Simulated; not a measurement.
# The crystal structure of SnP₃

SnP₃ in the trigonal space group R3̄m; a = 7.405 Å and c = 10.743 Å. This is the relaxed structure, by r²SCAN.

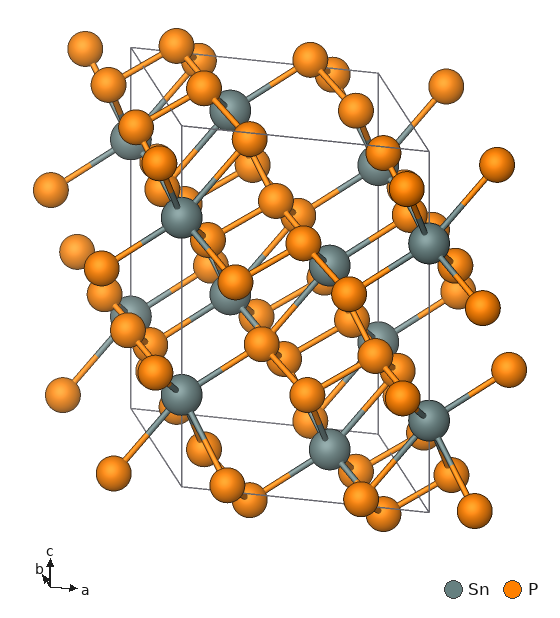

Thin lines mark the conventional cell. Atoms beyond the cell are drawn where they complete the neighbours of those inside.

## Read from the plot

1. How many P atoms surround each Sn, and how far away?
2. And seen from P: to which atoms is it bound?

## Answers

1. Six P, three at 2.68 Å and three at 2.96 Å.
2. To two P and two Sn.

Whether SnP₃ takes this structure at room conditions isn't tested here.

Measured cost: 4.1 min on 1 thread of Arm Neoverse V1, shared host (cell relaxation, r2SCAN, SnP3, 8 atoms, k-mesh 7×7×7, cutoff 500 eV).
